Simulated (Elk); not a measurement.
# Optical spectrum of K2S, level by level

Aim: to see which settings the spectrum of K2S depends on, and what each costs.

Method: DFT, PBE, all-electron APW+lo, Dirac cores, scalar-relativistic bands, independent-particle optical response without local fields, in Elk 11.2.3 (patched build).

## Step 1: The structure

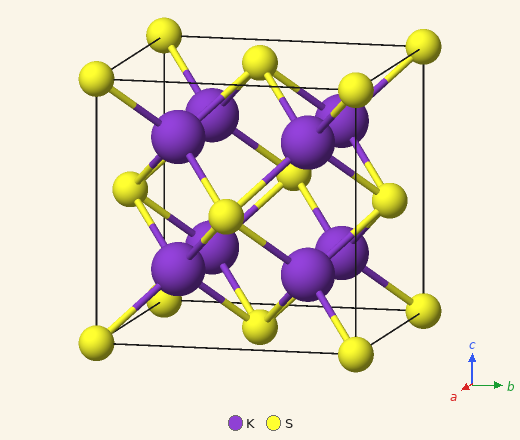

The starting structure, seen slightly off an axis (potassium purple, sulfur yellow). This picture shows the conventional cell, with its axes. Some periodic images of atoms are drawn too.

## Step 2: Ground state

First the ground state: is it a metal or has it a gap?

This step: DFT, PBE, all-electron APW+lo, Dirac cores, scalar-relativistic bands, ground state (Elk 11.2.3 (patched build)).

The input, elk.in:

```
tasks
  0
  120

xctype
  20

nempty
  14

lorbcnd
  .true.

rgkmax
  7.0

swidth
  0.0018375

maxscl
  100

epsengy
  1e-05

sppath
  './'

avec
  0.000000000000 6.983482893555 6.983482893555
  6.983482893555 0.000000000000 6.983482893555
  6.983482893555 6.983482893555 0.000000000000

atoms
  2
  'K.in'
  2
  0.750000000000 0.750000000000 0.750000000000   0.000 0.000 0.000
  0.250000000000 0.250000000000 0.250000000000   0.000 0.000 0.000
  'S.in'
  1
  0.000000000000 0.000000000000 0.000000000000   0.000 0.000 0.000

ngridk
  8 8 8
```

The run is started by

```bash
$ OMP_NUM_THREADS=4 elk
```

Numbers of over 12 decimals in the logs are rounded to 6 here.

Output:

```text
┌─────────────────────────┐
│ Elk code version 11.2.3 │
└─────────────────────────┘

All units are atomic (Hartree, Bohr, etc.)

┌─────────────────────────────────────────────────┐
│ Ground-state run starting from atomic densities │
└─────────────────────────────────────────────────┘

Lattice vectors :
   0.000000000       6.983482894       6.983482894
   6.983482894       0.000000000       6.983482894
   6.983482894       6.983482894       0.000000000

Reciprocal lattice vectors :
 -0.4498604352      0.4498604352      0.4498604352
[...]
valence                     :    24.00000000
 interstitial                :    4.294592930
 muffin-tins (core leakage)
  species : 1 (K)
[...]
atom 2                    :    17.60914487     ( -0.1016941091E-06)
  species : 2 (S)
   atom 1                    :    14.48711734     (  0.6960801258E-04)
 total in muffin-tins        :    49.70540707
 total calculated charge     :    53.99994085
 total charge                :    54.00000000
 error                       :   0.5914768859E-04

┌──────────────────────────────┐
│ Self-consistent loop stopped │
└──────────────────────────────┘

Wrote STATE.OUT
[key lines of the parts left out:]
total energy                :     -1603.5651452355
```

Elapsed: 13 s, on 4 threads of Arm Neoverse V2, shared host; peak memory 0.13 GiB.

Read-outs, printed or worked out from the files:

* total energy: -1604 Ha
* Fermi energy: 2.049 eV
* DOS at the Fermi level: 2.00e-9 states/eV/cell
* gap on the k-mesh: 2.404 eV
* direct gap on the mesh: 2.604 eV

There is a gap, 2.40 eV on this mesh (points off the mesh can give less), so no carriers' term is needed.

## Step 3: Independent particles

With the density converged, the vertical transitions are summed over the zone.

This step: DFT, PBE, all-electron APW+lo, Dirac cores, scalar-relativistic bands, independent-particle optical response without local fields (Elk 11.2.3 (patched build)).

Changes to elk.in since step 2:

```diff
@@ -1,4 +1,6 @@
 tasks
-  0
-  120
+  121
+
+optcomp
+  1 1
 
@@ -17,9 +19,7 @@
 swidth
-  0.0018375
+  0.0036749
 
-maxscl
-  100
-
-epsengy
-  1e-05
+wplot
+  400 100 0
+  0.0 0.80849
```

The run is started by

```bash
$ OMP_NUM_THREADS=4 elk
```

Output:

```text
┌─────────────────────────────────┐
│ Elk code version 11.2.3 started │
└─────────────────────────────────┘

Info(readinput): the functional depends on the density's gradient
 muffin-tin radial points multiplied by    2.00000
 (not where nrmtscf is given)

┌────────────────────┐
│ Current task : 121 │
└────────────────────┘

Info(dielectric):
 dielectric tensor written to EPSILON_ij.OUT
 optical conductivity written to SIGMA_ij.OUT
 for components
  i = 1, j = 1

┌──────────────────┐
│ Elk code stopped │
└──────────────────┘
```

Wall time 1.2 s (4 threads); peak memory 0.05 GiB; 4.9 s of CPU time.

Read-outs, printed or worked out from the files:

| Quantity | Value |
| --- | --- |
| electronic dielectric constant ε∞, mean over x, y and z (by symmetry where fewer were run) | 3.396 |
| main peak of Im epsilon, first axis | 5.563 eV |
| centre of weight of the strongest loss peak in the window | 9.957 eV |

The Im ε, E ∥ x has structure finer than the step of the table below, so its rows give means over 2 eV, whole bins alone (the curve runs from 0 to 21.9 eV). Peaks (eV: height): 4.3: 4.50, 5.6: 5.40, 8.6: 3.60, 12.9: 0.974, 18.1: 1.52, 21.1: 1.85.

Values under the direct gap are tails of Lorentzian lines. The Im ε, E ∥ x by photon energy; means over each step:

| photon energy (eV) | Im ε, E ∥ x |
| --- | --- |
| 2 | 0.212 |
| 4 | 2.16 |
| 6 | 3.35 |
| 8 | 2.24 |
| 10 | 0.720 |
| 12 | 0.679 |
| 14 | 0.518 |
| 16 | 0.333 |
| 18 | 0.897 |
| 20 | 1.18 |

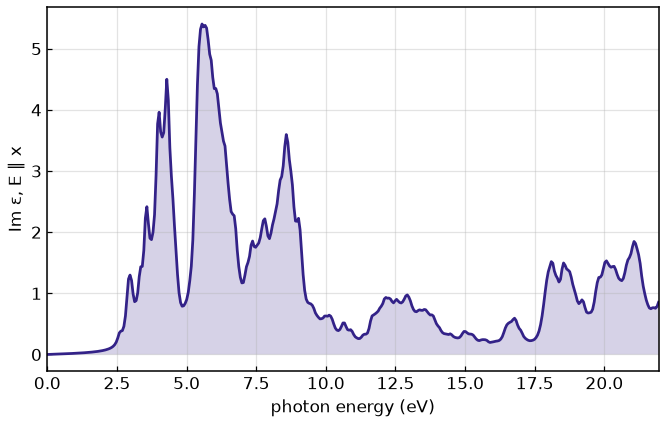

Im ε, E ∥ x, plotted against photon energy.

## Step 4: RPA with local fields

The induced potential is part of this response.

This step: DFT, PBE, all-electron APW+lo, Dirac cores, scalar-relativistic bands, RPA, optical limit (Elk 11.2.3 (patched build)).

Changes to elk.in since step 3:

```diff
@@ -1,3 +1,9 @@
 tasks
-  121
+  320
+
+fxctype
+  1
+
+gmaxrf
+  2.2
```

The run is started by

```bash
$ OMP_NUM_THREADS=4 elk
```

Output:

```text
┌─────────────────────────────────┐
│ Elk code version 11.2.3 started │
└─────────────────────────────────┘

Info(readinput): the functional depends on the density's gradient
 muffin-tin radial points multiplied by    2.00000
 (not where nrmtscf is given)

┌────────────────────┐
│ Current task : 320 │
└────────────────────┘

Info(tddftlr):
 Dielectric tensor written to EPSILON_TDDFT_ij.OUT
 Inverse written to EPSINV_TDDFT_ij.OUT
 Macroscopic part written to EPSM_TDDFT_ij.OUT
 for components
  i = 1, j = 1

 Faraday angle parameters Δδ and Δβ written to FARADAY.OUT
 MOKE Kerr angle written to KERR_TDDFT.OUT
 Magnetic linear dichroism (MLD) spectrum written to MLD.OUT

 Note that the q-vector is zero and therefore the head of the
 tensor is a 3 × 3 matrix and the wings are 3 × ngrf matrices

┌──────────────────┐
│ Elk code stopped │
└──────────────────┘
```

It took 9.4 min on 4 threads; peak memory 0.38 GiB.

This step gave:

```
electronic dielectric constant ε∞, mean over x, y and z (by symmetry where fewer were run) : 2.751
main peak of Im epsilon, first axis                                                        : 9.197 eV
centre of weight of the strongest loss peak in the window                                  : 10.49 eV
```

The runs together. Im ε against photon energy; read off at these points:

| photon energy (eV) | base run | RPA with local fields |
| --- | --- | --- |
| 0.0 | 0 | - |
| 1.0 | 0.0192 | 0.0130 |
| 2.0 | 0.0651 | 0.0452 |
| 3.0 | 1.25 | 0.970 |
| 3.6 | 2.29 | 1.59 |
| 4.0 | 3.91 | 2.34 |
| 4.3 | 4.44 | 2.55 |
| 5.0 | 0.893 | 0.536 |
| 5.6 | 5.37 | 2.87 |
| 6.0 | 4.35 | 2.29 |
| 7.0 | 1.17 | 1.18 |
| 8.0 | 1.93 | 1.18 |
| 8.6 | 3.55 | 1.77 |
| 9.0 | 2.21 | 2.15 |
| 9.2 | 1.24 | 3.14 |
| 10.0 | 0.629 | 0.996 |
| 11.0 | 0.327 | 0.369 |
| 12.0 | 0.796 | 0.440 |
| 13.0 | 0.916 | 0.683 |
| 14.0 | 0.484 | 0.564 |
| 15.0 | 0.375 | 0.490 |
| 16.0 | 0.206 | 0.829 |
| 17.0 | 0.393 | 0.388 |
| 18.0 | 1.37 | 0.626 |
| 19.0 | 0.929 | 0.600 |
| 20.0 | 1.47 | 0.501 |
| 21.0 | 1.74 | 0.523 |

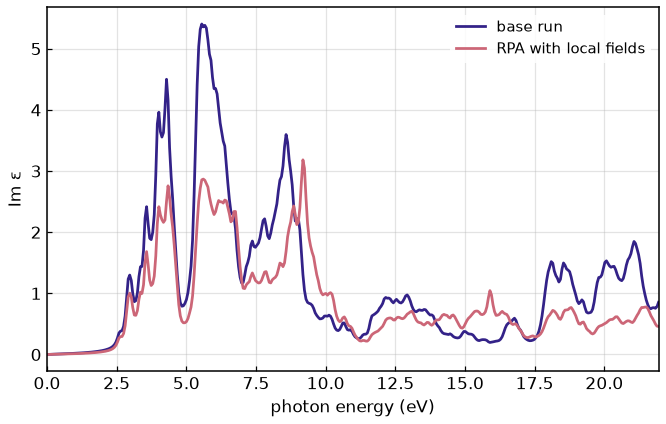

Im ε, plotted against photon energy.

ε∞ goes from 3.40 to 2.75, the main peak, at 5.56 eV before, now lies at 9.20 eV (another peak of like height takes the lead) and the centre of weight of the strongest loss peak goes from 9.96 to 10.5 eV, at 41 times the base run's time with the bands' step included (this step alone took 9.4 min, against 1.2 s).

## Step 5: ALDA kernel

The adiabatic LDA kernel adds short-range exchange and correlation to the response; in crystals it binds no excitons.

This step: DFT, PBE, all-electron APW+lo, Dirac cores, scalar-relativistic bands, linear-response TDDFT with the ALDA kernel, optical limit (Elk 11.2.3 (patched build)).

Changes to elk.in since step 4:

```diff
@@ -4,3 +4,3 @@
 fxctype
-  1
+  3
```

The run is started by

```bash
$ OMP_NUM_THREADS=4 elk
```

Output:

```text
┌─────────────────────────────────┐
│ Elk code version 11.2.3 started │
└─────────────────────────────────┘

Info(readinput): the functional depends on the density's gradient
 muffin-tin radial points multiplied by    2.00000
 (not where nrmtscf is given)

┌────────────────────┐
│ Current task : 320 │
└────────────────────┘

Info(tddftlr):
 Dielectric tensor written to EPSILON_TDDFT_ij.OUT
 Inverse written to EPSINV_TDDFT_ij.OUT
 Macroscopic part written to EPSM_TDDFT_ij.OUT
 for components
  i = 1, j = 1

 Faraday angle parameters Δδ and Δβ written to FARADAY.OUT
 MOKE Kerr angle written to KERR_TDDFT.OUT
 Magnetic linear dichroism (MLD) spectrum written to MLD.OUT

 Note that the q-vector is zero and therefore the head of the
 tensor is a 3 × 3 matrix and the wings are 3 × ngrf matrices

┌──────────────────┐
│ Elk code stopped │
└──────────────────┘
```

The job ended after 9.4 min (4 threads; peak memory 0.39 GiB).

Numbers from this step:

- electronic dielectric constant ε∞, mean over x, y and z (by symmetry where fewer were run): 2.970
- main peak of Im epsilon, first axis: 5.542 eV
- centre of weight of the strongest loss peak in the window: 10.14 eV

The Im ε has structure finer than the step of the table below, so its rows give means over 1 eV, whole bins alone (the curve runs from 0.0550 to 21.9 eV). Peaks (eV: height): RPA with local fields 3.6: 1.68, 4.3: 2.76, 5.6: 2.87, 9.2: 3.18, 15.9: 1.04, 18.8: 0.768, 21.5: 0.776; ALDA kernel 3.0: 1.26, 3.6: 2.19, 4.0: 3.13, 4.3: 3.08, 5.6: 3.47, 8.8: 2.84, 9.1: 2.83.

The runs together. The Im ε by photon energy; means over each step:

| photon energy (eV) | RPA with local fields | ALDA kernel |
| --- | --- | --- |
| 1 | 0.0136 | 0.0164 |
| 2 | 0.0577 | 0.0710 |
| 3 | 0.690 | 0.888 |
| 4 | 1.92 | 2.36 |
| 5 | 1.18 | 1.38 |
| 6 | 2.56 | 2.94 |
| 7 | 1.60 | 1.60 |
| 8 | 1.29 | 1.64 |
| 9 | 2.24 | 2.26 |
| 10 | 1.04 | 0.742 |
| 11 | 0.384 | 0.348 |
| 12 | 0.448 | 0.499 |
| 13 | 0.602 | 0.643 |
| 14 | 0.563 | 0.674 |
| 15 | 0.584 | 0.591 |
| 16 | 0.736 | 0.655 |
| 17 | 0.404 | 0.386 |
| 18 | 0.529 | 0.661 |
| 19 | 0.596 | 0.631 |
| 20 | 0.493 | 0.591 |
| 21 | 0.608 | 0.798 |

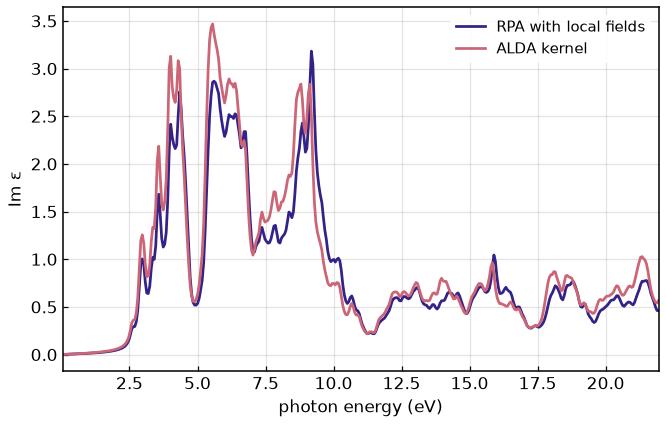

Im ε, plotted against photon energy.

Against “RPA with local fields”: ε∞ goes from 2.75 to 2.97, the main peak, at 9.20 eV before, now lies at 5.54 eV and the centre of weight of the strongest loss peak goes from 10.5 to 10.1 eV, at about the same cost with the bands' step included (this step alone took 9.4 min, against 9.4 min).

## Step 6: Cost and result

Times include the step that made the bands; memory is that of the last step alone.

Times are for 4 threads of Arm Neoverse V2, shared host. The series side by side:

| no. | run | main peak of Im epsilon, first axis (eV) | electronic dielectric constant ε∞, mean over x, y and z (by symmetry where fewer were run) | centre of weight of the strongest loss peak in the window (eV) | time | memory (GiB) |
| --- | --- | --- | --- | --- | --- | --- |
| 1 | independent particles | 5.563 | 3.396 | 9.957 | 14 s | 0.05 |
| 2 | RPA with local fields | 9.197 | 2.751 | 10.49 | 9.6 min | 0.38 |
| 3 | ALDA kernel | 5.542 | 2.970 | 10.14 | 9.6 min | 0.39 |

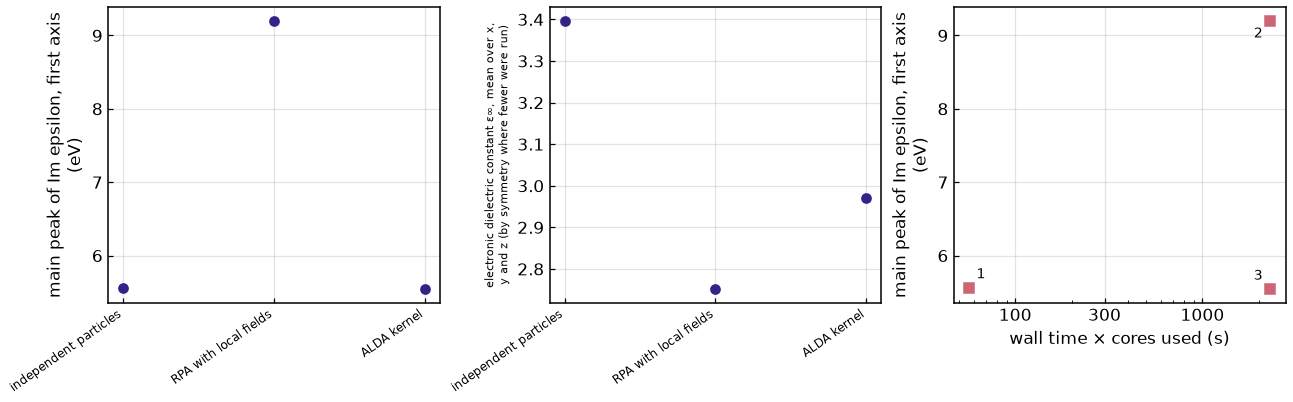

The series as plots; the last panel sets the first result against cost, with the runs numbered as in the table.

## Step 7: Summary of results

| Quantity | Value |
| --- | --- |
| electronic dielectric constant ε∞, mean over x, y and z (by symmetry where fewer were run) (independent particles) | 3.40 |
| main peak of Im epsilon, first axis | 5.56 eV |
| centre of weight of the strongest loss peak in the window, first axis | 9.96 eV |

In words: ε∞ moves most in “RPA with local fields” (-19 %) and “ALDA kernel, local fields included” (-13 %). On the mesh the gap is 2.40 eV and the least direct gap 2.60 eV, so on this mesh the band edges lie at different points. In the base spectrum excitons and phonon-assisted transitions are missing, and so are local fields; PBE gaps are as a rule too small, which pulls the onset down and ε∞ up. The sum runs over mesh points, so small or evenly spaced maxima can still be ripples of the mesh.

[Machine, clock and banner lines and Python warnings are left out of the logs.]

[Logs are printed without paths, hosts, clocks, repeated set-up lines and the standing remarks that a program may print on its own settings, such as how far it seeks lower states.]

[Hosts, paths, dates, database ids (printed as entryN), source tags and the programs' standing remarks are cut or masked in the printed files.]
